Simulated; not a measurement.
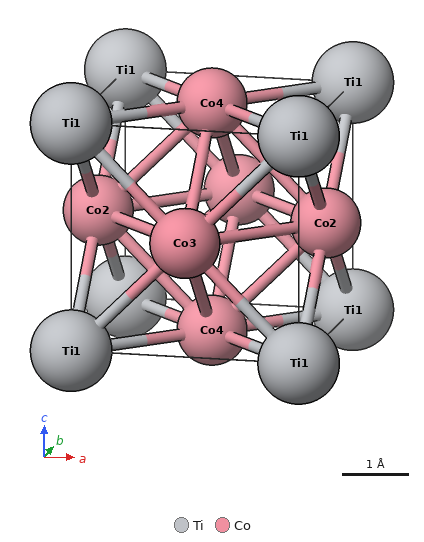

**Figure 1.** The input geometry (ball-and-stick view of the cell of the calculation, seen slightly off an axis; atoms are numbered from 1 in the order of the input). Near neighbours in the crystal (not all of them lie inside the picture): Ti has 12 Co at 2.54 Å; Co has 8 Co at 2.54 Å and 4 Ti at 2.54 Å.

TiCo₃: single-point calculation

The run: single-point calculation of TiCo₃ (Pm-3m, 4 atoms in the cell). Method and program: DFT r2SCAN, scalar-relativistic, plane waves, PAW, spin-polarised.

The structure derives from an entry of the Crystallography Open Database. Figures and captions count atoms from 1; the log counts them from 0 in places.

The program's output:
```
Engine: dft, x86_64-unknown-linux-gnu
Pseudopotentials: kind: paw
Pseudopotential: Ti, paw, valence charge 12, recommended cutoff 500 eV (meta_gga), Ti.paw
Pseudopotential: Co, paw, valence charge 17, recommended cutoff 500 eV (meta_gga), Co.paw
Functional definition: r2SCAN
  parameter k0 = 0.174
  parameter k1 = 0.065
  parameter a1 = 4.9479
  exchange = r2scan_x(k0 = k0, k1 = k1, a1 = a1)
  correlation = r2scan_c
Crystal: 4 atoms, lattice volume = 46.160 Å³
Basis set: ecut = 500 eV, 1189 PW (Γ), exchange–correlation on 108×108×108 points (64 copies of the dense FFT grid, shifted against one another)
Bands: 41, of which v1, the nominal top of the filled ones, is band 32 counted from 1 (31 counted from 0)
Symmetry: 48 space group operations
Space group: Pm-3m (ITA 221), of the structure as read, at distance tolerance 3.6e-5 Å
Magnetic group: BNS 221.92 (UNI 1594), of the structure as read, at distance tolerance 3.6e-5 Å
k-points: 120 of 2744
Non-local potential: Ti, projectors of the file, l = 0: 3, l = 1: 2, l = 2: 3, l = 3: 1
Non-local potential: Co, projectors of the file, l = 0: 3, l = 1: 2, l = 2: 3, l = 3: 1
PAW form: soft (Blöchl's): semilocal exchange-correlation on the pseudo side does not see the compensation charge
PAW frozen core: Ti, regenerated for the run's functional (the file was generated under x = pbe(κ = 0.804, μ = 0.2195149727645171), c = pbe(β = 0.06672455060314922))
PAW frozen core: Co, regenerated for the run's functional (the file was generated under x = pbe(κ = 0.804, μ = 0.2195149727645171), c = pbe(β = 0.06672455060314922))
PAW one-centre angular grid: Ti, 590 points (default); XC on 160 Gauss nodes
PAW one-centre angular grid: Co, 590 points (default); XC on 160 Gauss nodes
Initial density: superposition of atomic densities (chi_scale 0.1, normalization cell)
Starting moments: Σ|m| = 5.08 μB on 4 of 4 sites
Initial wavefunctions: pseudopotential atomic-orbital guess
Functional: x = r2scan, c = r2scan; τ floored in thin density (d = 2e-4 eV/Å³)
SCF iter   1: F=—  HF=-17898.055361 eV  |F-HF|=—  |Δ(HF+E_count)|=         —  Δρ=6.52e-2 (↑4.33e-2 ↓6.52e-2)  dr2=3.34e0  dr2_τ=2.85e-2  dr2_m=9.33e-2  M=3.098 μB ∫|m|=4.723 μB  β_m=1.00  ethr=3.10e-3  ⟨swp⟩=5.1  Hψ=30022  notcnv=0
Mixer restart at iter 1: flushing history
preconditioner: auto → Kerker (q_TF=auto, 2.873 Å⁻¹)  [metal: Δε(μ)=0.004 eV  Ē_g=6.278 eV  σ=0.150 eV  W_gap=0.02  n_scr=18 (ndim 8)  ℏωp=30.4 eV  f_vac=0.000  D(μ)=3.87/eV (n_scr^D=32)]
spin=Collinear: Kerker preconditioning applied to the charge; magnetization (m = ρ↑ − ρ↓) channel mixes plain (no charge-response kernel on spin).
SCF iter   2: F=—  HF=-17897.266192 eV  |F-HF|=—  |Δ(HF+E_count)|=   7.89e-1  Δρ=2.49e-2 (↑2.05e-2 ↓2.49e-2)  dr2=8.82e-1  dr2_τ=2.05e-2  dr2_m=2.38e-2  M=2.954 μB ∫|m|=4.958 μB  β_m=1.00  ethr=3.10e-3  ⟨swp⟩=2.6  Hψ=17224  notcnv=0  defer=353  κ⁻¹=1.0e0(r=1)
SCF iter   3: F=—  HF=-17898.193428 eV  |F-HF|=—  |Δ(HF+E_count)|=   9.27e-1  Δρ=1.70e-2 (↑1.69e-2 ↓1.70e-2)  dr2=5.70e-1  dr2_τ=1.58e-3  dr2_m=2.68e-3  M=2.917 μB ∫|m|=5.054 μB  β_m=1.00  ethr=1.40e-3  ⟨swp⟩=2.1  Hψ=12130  notcnv=0  defer=356  κ⁻¹=3.5e-2(r=2)
SCF iter   4: F=—  HF=-17899.406840 eV  |F-HF|=—  |Δ(HF+E_count)|=    1.21e0  Δρ=1.07e-2 (↑9.05e-3 ↓1.07e-2)  dr2=2.08e-1  dr2_τ=4.04e-4  dr2_m=2.00e-3  M=2.837 μB ∫|m|=5.085 μB  β_m=1.00  ethr=9.05e-4  ⟨swp⟩=2.5  Hψ=16633  notcnv=0  defer=357  κ⁻¹=1.2e-2(r=3)
SCF iter   5: F=—  HF=-17899.693576 eV  |F-HF|=—  |Δ(HF+E_count)|=         —  Δρ=5.94e-3 (↑5.94e-3 ↓5.06e-3)  dr2=4.92e-2  dr2_τ=7.06e-4  dr2_m=9.65e-4  M=2.786 μB ∫|m|=5.094 μB  β_m=1.00  ethr=3.30e-4  ⟨swp⟩=2.1  Hψ=16501  notcnv=0  defer=375
Mixer restart at iter 5: flushing history
SCF iter   6: F=—  HF=-17899.697038 eV  |F-HF|=—  |Δ(HF+E_count)|=   3.46e-3  Δρ=4.58e-3 (↑4.58e-3 ↓4.26e-3)  dr2=3.08e-2  dr2_τ=3.18e-4  dr2_m=3.32e-4  M=2.783 μB ∫|m|=5.128 μB  β_m=1.00  ethr=7.80e-5  ⟨swp⟩=1.9  Hψ=10669  notcnv=0  defer=375  κ⁻¹=1.0e0(r=1)
SCF iter   7: F=—  HF=-17899.707719 eV  |F-HF|=—  |Δ(HF+E_count)|=   1.07e-2  Δρ=2.33e-3 (↑2.33e-3 ↓2.08e-3)  dr2=5.11e-3  dr2_τ=4.91e-5  dr2_m=5.51e-5  M=2.782 μB ∫|m|=5.211 μB  β_m=1.00  ethr=4.90e-5  ⟨swp⟩=2.0  Hψ=16183  notcnv=0  defer=377  κ⁻¹=1.1e-2(r=2)
SCF iter   8: F=—  HF=-17899.709382 eV  |F-HF|=—  |Δ(HF+E_count)|=   1.66e-3  Δρ=2.09e-3 (↑1.87e-3 ↓2.09e-3)  dr2=3.45e-3  dr2_τ=7.32e-5  dr2_m=1.09e-5  M=2.785 μB ∫|m|=5.199 μB  β_m=1.00  ethr=8.10e-6  ⟨swp⟩=1.0  Hψ=9920  notcnv=0  defer=377  κ⁻¹=1.4e-3(r=3)
SCF iter   9: F=—  HF=-17899.713615 eV  |F-HF|=—  |Δ(HF+E_count)|=   4.23e-3  Δρ=6.16e-4 (↑6.16e-4 ↓5.36e-4)  dr2=2.22e-4  dr2_τ=1.57e-5  dr2_m=2.01e-5  M=2.791 μB ∫|m|=5.206 μB  β_m=1.00  ethr=5.47e-6  ⟨swp⟩=2.0  Hψ=18791  notcnv=0  defer=377  κ⁻¹=2.9e-4(r=4)
SCF iter  10: F=—  HF=-17899.713709 eV  |F-HF|=—  |Δ(HF+E_count)|=   9.41e-5  Δρ=5.11e-4 (↑5.11e-4 ↓4.50e-4)  dr2=1.51e-4  dr2_τ=1.35e-6  dr2_m=3.52e-6  M=2.791 μB ∫|m|=5.208 μB  β_m=1.00  ethr=3.52e-7  ⟨swp⟩=2.1  Hψ=13403  notcnv=0  defer=377  κ⁻¹=2.8e-4(r=5)
SCF iter  11: F=—  HF=-17899.714061 eV  |F-HF|=—  |Δ(HF+E_count)|=   3.52e-4  Δρ=3.62e-4 (↑2.56e-4 ↓3.62e-4)  dr2=7.22e-5  dr2_τ=7.21e-7  dr2_m=1.70e-6  M=2.791 μB ∫|m|=5.211 μB  β_m=1.00  ethr=2.40e-7  ⟨swp⟩=2.0  Hψ=13341  notcnv=0  defer=377  κ⁻¹=9.8e-5(r=6)
SCF iter  12: F=—  HF=-17899.714190 eV  |F-HF|=—  |Δ(HF+E_count)|=   1.30e-4  Δρ=1.34e-4 (↑1.06e-4 ↓1.34e-4)  dr2=8.31e-6  dr2_τ=1.43e-7  dr2_m=3.09e-7  M=2.791 μB ∫|m|=5.208 μB  β_m=1.00  ethr=1.15e-7  ⟨swp⟩=2.0  Hψ=17451  notcnv=0  defer=377  κ⁻¹=1.4e-5(r=7)
SCF iter  13: F=—  HF=-17899.714211 eV  |F-HF|=—  |Δ(HF+E_count)|=   2.01e-5  Δρ=8.89e-5 (↑6.65e-5 ↓8.89e-5)  dr2=3.41e-6  dr2_τ=1.08e-7  dr2_m=1.30e-7  M=2.791 μB ∫|m|=5.207 μB  β_m=1.00  ethr=1.32e-8  ⟨swp⟩=2.0  Hψ=14477  notcnv=0  defer=377  κ⁻¹=6.2e-6(r=8)
SCF iter  14: F=—  HF=-17899.714224 eV  |F-HF|=—  |Δ(HF+E_count)|=   1.33e-5  Δρ=7.00e-5 (↑5.23e-5 ↓7.00e-5)  dr2=3.75e-6  dr2_τ=1.80e-8  dr2_m=8.06e-8  M=2.792 μB ∫|m|=5.208 μB  β_m=1.00  ethr=5.42e-9  ⟨swp⟩=2.0  Hψ=16137  notcnv=0  defer=377  κ⁻¹=3.0e-6(r=8)
SCF iter  15: F=—  HF=-17899.714226 eV  |F-HF|=—  |Δ(HF+E_count)|=   1.71e-6  Δρ=3.45e-5 (↑2.89e-5 ↓3.45e-5)  dr2=5.42e-7  dr2_τ=8.60e-9  dr2_m=2.51e-8  M=2.792 μB ∫|m|=5.208 μB  β_m=1.00  ethr=5.42e-9  ⟨swp⟩=2.1  Hψ=12961  notcnv=0  defer=377  κ⁻¹=1.5e-5(r=8)
SCF iter  16: F=—  HF=-17899.714227 eV  |F-HF|=—  |Δ(HF+E_count)|=   1.49e-6  Δρ=2.02e-5 (↑1.10e-5 ↓2.02e-5)  dr2=1.38e-7  dr2_τ=2.70e-9  dr2_m=2.05e-8  M=2.792 μB ∫|m|=5.208 μB  β_m=1.00  ethr=8.60e-10  ⟨swp⟩=2.0  Hψ=17470  notcnv=0  defer=377  κ⁻¹=2.9e-5(r=8)
SCF iter  17: F=—  HF=-17899.714227 eV  |F-HF|=—  |Δ(HF+E_count)|=   4.20e-7  Δρ=1.26e-5 (↑8.33e-6 ↓1.26e-5)  dr2=9.16e-8  dr2_τ=8.95e-10  dr2_m=2.48e-9  M=2.792 μB ∫|m|=5.208 μB  β_m=1.00  ethr=2.19e-10  ⟨swp⟩=2.0  Hψ=15390  notcnv=0  defer=377  κ⁻¹=1.2e-4(r=8)
SCF iter  18: F=—  HF=-17899.714228 eV  |F-HF|=—  |Δ(HF+E_count)|=   1.87e-7  Δρ=9.49e-6 (↑5.87e-6 ↓9.49e-6)  dr2=3.81e-8  dr2_τ=5.31e-10  dr2_m=1.77e-9  M=2.792 μB ∫|m|=5.208 μB  β_m=1.00  ethr=1.45e-10  ⟨swp⟩=2.1  Hψ=12120  notcnv=0  defer=377  κ⁻¹=9.6e-6(r=8)
SCF iter  19: F=-17899.714228 eV  HF=-17899.714228 eV  |F-HF|=1.55e-9  |Δ(HF+E_count)|=   2.08e-7  Δρ=6.30e-6 (↑4.16e-6 ↓6.30e-6)  dr2=2.16e-8  dr2_τ=2.13e-10  dr2_m=8.97e-10  M=2.792 μB ∫|m|=5.208 μB  ethr=6.04e-11  ⟨swp⟩=11.6  Hψ=62867  notcnv=0
SCF 1 converged in 19 iterations: F = -17899.714228 eV  dr2 = 2.16e-8
  greatest PAW one-centre occupation: 1.003 electrons in one spin orbital (limit 2), on the Co atom at site 3 (counted from 0), in its partial waves of l = 1
```

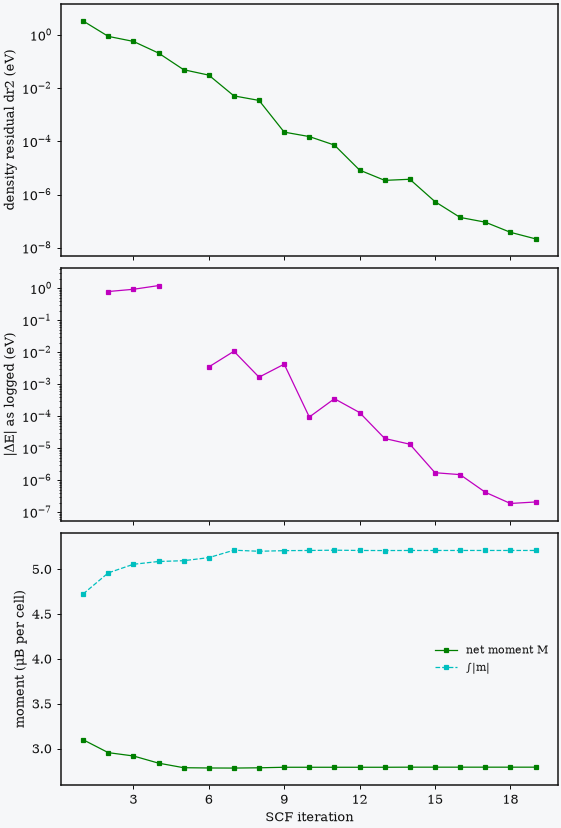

**Figure 2.** Convergence of the self-consistent field: density residual dr2, size of the energy change and magnetic moment against the SCF iteration. The residual falls almost steadily, with no more than small rises. The net moment goes from 3.1 to 2.8 μB per cell.

```
this state was not tested for a lower state beside it, because the mixer in use, unlike msr1, does not test its closes by its own steps (another_mixer; see scf.mixing.algorithm and scf.lower_state_search)
SCF converged after 19 iterations
Magnetization: 2.7924 μB (32.8962 up, 30.1038 down)
Absolute magnetization: 5.2107 μB (∫|ρ↑−ρ↓|, with the PAW one-centre terms)
Spin contamination: 0.4731 ħ² per cell (⟨S²⟩ above its minimum at these occupations)
Per-site moments (μB) at R_I (Å): [(-0.6414735382882409, 1.046320453998993), (1.3160536954995317, 1.046320453998993), (1.3160536954995314, 1.046320453998993), (1.3160536954995328, 1.046320453998993)]
Free energy (F): -17899.714228 eV
Harris-Foulkes:  -17899.714228 eV  (|F-HF|=1.55e-9)
Internal energy: -17899.676246 eV  (E = F + TS)
E sigma→0 (E₀):  -17899.695237 eV
Entropy (-TS):   -0.037981 eV (-9.495 meV/atom)
Fermi energy:    18.381132 eV
--- Per-component energies (eV) ---
  E_band       = -932.625795
  E_kinetic    = 1644.726676
  E_local      = -9534.817213  (includes V_loc(G=0)·N_el)
  E_nonlocal   = 1374.029736
  E_hartree    = 4031.552212
  E_xc         = -568.675947
  E_vxc        = -827.167371  (∫ρ·V_xc dr)
  E_paw        = -5629.602498  (= ΣΔE_a)
  E_vpaw       = -1706.276930  (= ΣTr[D̂ρ^β])
  E_aug_tail   = 0.000193  (compensation charges beyond the density's cutoff)
  E_vtau       = 53.762550  (kinetic-family band-sum trace: ∫τ·v_τ [+ j·A + Jᵃ·Aᵃ] dr)
  E_ewald      = -9215.750331
  E_core_change = -1.139076  (= ΣΔE_core)
  E_smearing   = -0.037981  (= −TS)
  E_closure    = 0.000000  (closes the sum)
  Σ components = -17899.714228   (vs F -17899.714228, Δ=0.00e0)
--- Forces (eV/Å), atoms counted from 1 ---
  atom   1  Ti     0.00000000     0.00000000     0.00000000
  atom   2  Co     0.00000000     0.00000000     0.00000000
  atom   3  Co    -0.00000000    -0.00000000    -0.00000000
  atom   4  Co    -0.00000000    -0.00000000     0.00000000
  max |Σ_I F_I| component: 1.93e-28 eV/Å
--- Stress (GPa, compression-positive) ---
       -0.186235       0.000000       0.000000
        0.000000      -0.186235       0.000000
        0.000000       0.000000      -0.186235
  P = ⅓ Tr σ = -0.1862 GPa (-1.862 kbar)
--- Band table (eV; the first three rows and the last of 240) ---
  k-point 0 ↑: bands = ["-81.3458", "-81.3049", "-81.3049", "-43.2503", "-43.2503", "-43.2503", "-43.0955", "-43.0955", "-43.0955", "-43.0613", "-43.0613", "-43.0613", "-40.3714", "-15.5789", "-15.5789", "-15.5789", "9.6520", "13.0312", "13.0312", "13.1950", "13.8659", "13.8659", "13.8659", "15.9741", "15.9741", "15.9741", "16.6117", "16.6117", "17.0647", "17.6507", "17.6507", "17.6507", "20.3194", "20.3194", "21.3122", "21.3122", "21.3122", "21.7295", "21.7295", "21.7295", "29.4669"]
  k-point 1 ↑: bands = ["-81.3454", "-81.3053", "-81.3049", "-43.2491", "-43.2491", "-43.2484", "-43.0959", "-43.0959", "-43.0956", "-43.0638", "-43.0621", "-43.0621", "-40.3707", "-15.5822", "-15.5791", "-15.5791", "9.7226", "13.0576", "13.0736", "13.2226", "13.8876", "13.8935", "13.8935", "15.9495", "15.9895", "15.9895", "16.5863", "16.6150", "17.0404", "17.5553", "17.5553", "17.6508", "20.0727", "20.2918", "20.9780", "20.9780", "21.2744", "21.7238", "22.1623", "22.1623", "29.4946"]
  k-point 2 ↑: bands = ["-81.3440", "-81.3067", "-81.3049", "-43.2458", "-43.2458", "-43.2429", "-43.0970", "-43.0970", "-43.0959", "-43.0710", "-43.0643", "-43.0643", "-40.3689", "-15.5914", "-15.5794", "-15.5794", "9.9323", "13.1265", "13.1971", "13.3055", "13.9513", "13.9762", "13.9762", "15.8778", "16.0324", "16.0324", "16.5122", "16.6231", "16.9685", "17.2981", "17.2981", "17.6509", "19.4034", "20.2137", "20.5675", "20.5675", "21.2080", "21.7083", "22.8509", "22.8509", "29.4194"]
  k-point 119 ↓: bands = ["-79.1983", "-79.1983", "-79.1983", "-41.1682", "-41.1616", "-41.1616", "-41.1616", "-41.1526", "-40.9867", "-40.9867", "-40.9867", "-40.9152", "-40.9152", "-16.4243", "-16.4243", "-16.4243", "13.5380", "13.5380", "13.5380", "14.3062", "17.1747", "17.1747", "17.2649", "17.2649", "17.2649", "17.4756", "17.4902", "17.4902", "17.4902", "18.1579", "18.1579", "18.1579", "19.5377", "19.5377", "19.5377", "20.6168", "20.6168", "20.6168", "21.1189", "21.1189", "26.5735"]
--- Löwdin populations: 4 sites ---
  site symbol       q [e]    m [muB]
     0     Ti     11.8846    -0.9046
     1     Co     16.7672     1.3212
     2     Co     16.7672     1.3212
     3     Co     16.7672     1.3212
  spilling = 0.012916 (of n_electrons = 63.000000)
```

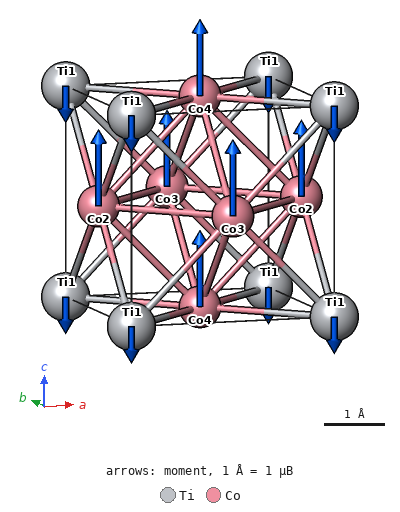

**Figure 3.** Magnetic moments of the sites as blue arrows (ball-and-stick view of the cell of the calculation, seen slightly off an axis; atoms are numbered from 1 in the order of the input); small moments hardly show. The run is collinear, so the axis drawn is arbitrary. Site moments: all 3 Co atoms (1.32 μB); Ti1 (−0.64 μB). They are counted near the atoms and needn't add up to the moment of the cell.

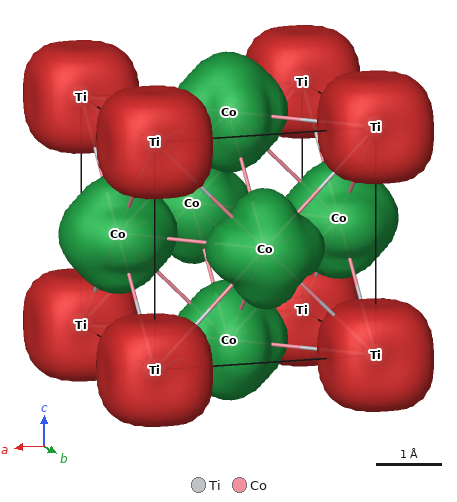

**Figure 4.** Isosurfaces of the spin density (up minus down) at +0.06 (green) and −0.06 e/Å³ (red), seen at an oblique angle. Sticks mark near contacts. The outline is the cell set on symmetry axes of the magnetic structure. The spin density sits on Ti: −0.6 μB; Co: +1.3 μB (×3) in one cell of 4 atoms: ferrimagnetic. The cell of the calculation (4 atoms) carries 2.8 μB net. The fields are those of the smooth PAW valence density.

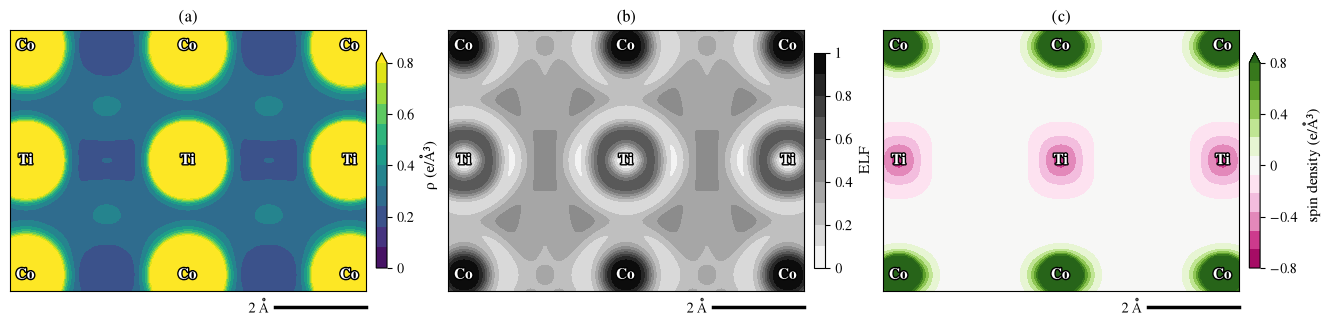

**Figure 5.** (a) valence pseudo-density; (b) electron localisation function; (c) spin density on the (101) plane of the conventional cell of the magnetic structure. Atoms in the plane: Ti and Co. Ti–Co (2.54 Å): ρ is about 0.3 e/Å³ halfway; the ELF is about 0.20 at the midpoint (no shared electron pair). Away from the nuclei the density in this plane falls to 0.17 e/Å³ at its lowest. The strong features right at Ti and Co lie inside the PAW spheres (semicore, d or f shells) and say nothing about bonding. The spin density sits on Ti: −0.6 μB; Co: +1.3 μB (×3) in one cell of 4 atoms: ferrimagnetic. The cell of the calculation (4 atoms) carries 2.8 μB net.

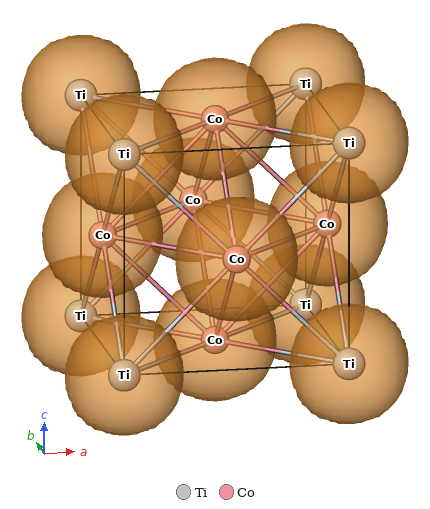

**Figure 6.** Isosurface of the valence pseudo-density at 0.5 e/Å³ (orange), seen slightly off an axis. Sticks mark near contacts. The outline is the cell set on symmetry axes of the magnetic structure. At this value the density breaks into separate islands; it holds about 85 % of the electrons treated as valence (semicore included). It is pinched off along the Ti–Co (2.54 Å) and Co–Co (2.54 Å) contacts. On the grid the lowest density along these lines, outside the cores, is 0.3 e/Å³ (Ti–Co, 2.54 Å) and 0.33 e/Å³ (Co–Co, 2.54 Å).

This output came from the following input.

Input file:
```yaml
crystal:
  lattice:
    - [3.5872013979, 0.0, 0.0]
    - [0.0, 3.5872013979, 0.0]
    - [0.0, 0.0, 3.5872013979]
  atoms:
    - { symbol: Ti, position: [0.0, 0.0, 0.0], spin: -0.7 }
    - { symbol: Co, position: [0.0, 0.5, 0.5], spin: 1.46 }
    - { symbol: Co, position: [0.5, 0.0, 0.5], spin: 1.46 }
    - { symbol: Co, position: [0.5, 0.5, 0.0], spin: 1.46 }
basis:
  ecutwfc: 500
kpoints:
  mp_grid: { grid: [14, 14, 14] }
hamiltonian:
  xc: r2scan
scf:
  occupations: { method: gaussian, width: 0.15 }
output:
  forces: true
  stress: true
  eigenvalues: true
  populations: true
  write_density: true
  write_potential: true
  elf: true
  volumetric_format: npy
magnetization:
  spin_polarized: true
```

Command:
```bash
dft run input.yaml --threads 1 --pin off --max-ram 2560MiB --backend cpu --events-out ev --progress --plain --runs-dir out
```

Results in brief:

| quantity | value |
| --- | --- |
| outcome | converged |
| space group (tolerance 0.01 Å) | Pm-3m (221) |
| electrons treated | 63 |
| free energy | −17899.7142 eV |
| Fermi energy | 18.381 eV |
| gap on the k-point mesh | none (metallic) |
| net moment of the cell | 2.79 μB |
| integrated absolute moment | 5.21 μB |
| pressure | −0.19 GPa |
| largest force (length of the vector) | under 0.001 eV/Å |
| hardware | 1 thread of Intel Xeon (Granite Rapids), 192 GiB of memory available, shared host |
| wall time | 66 s |
| peak memory | 0.84 GiB |

Notes:

The electronic state found may not be the lowest one. The program warns: the state was not tested for a lower one.
